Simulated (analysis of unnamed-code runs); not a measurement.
# Polaron hop: electron on V in GdVO₄

In GdVO₄ (I4₁/amd) one electron was added, which traps itself on a V atom with the lattice distorted round it. The picture follows the energy (PBEsol+U, 48 atoms) while all atoms move in a straight line from the structure with the electron on one atom to that with it on another, 3.9 Å away, keeping the lowest state found at each point.

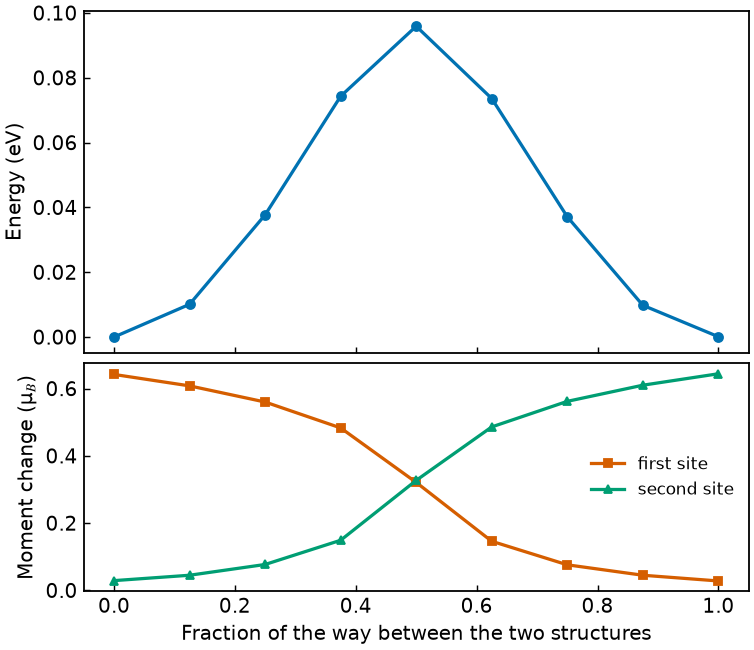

The energy rises to 0.10 eV halfway, and both ends are alike. At the start the electron sits on the first V atom, whose moment differs from that in the host by 0.64 μB; at the end it sits on the second. At the top both atoms share it (0.32 and 0.33 μB). The host's moments were all set parallel; with another order the hop can cost something else. The straight line between the structures isn't the lowest path, and only a few of its points were run, so this is a rough figure for the barrier. Both the trapping and the barrier depend on the U that was chosen.

Unless a measurement is named, the values are calculated.

Wall times in the study that this comes from, which may hold more runs than are used here (PBEsol+U, spin-polarised, GdVO4, cutoff 420 eV), all on 1 × NVIDIA GB200 (shared by up to 2 runs) with 32 threads of Arm Neoverse V2, shared host:

| run | atoms | charge | k-mesh | runs | wall time |
| --- | --- | --- | --- | --- | --- |
| cell relaxation | 12 | 0 | 6×6×6 | 1 | 9.3 s |
| relaxation of atoms | 48 | 0 | 1×1×1 | 1 | 4.2 s |
| relaxation of atoms | 48 | -1 | 1×1×1 | 2 | 5.6 s each |
| SCF, from a saved state | 48 | -1 | 1×1×1 | 10 | 1.8 to 2.5 s each |
| SCF | 48 | -1 | 1×1×1 | 1 | 2.4 s |

Each time is that of one step. Some steps read the files of earlier runs, which need not all be listed here.
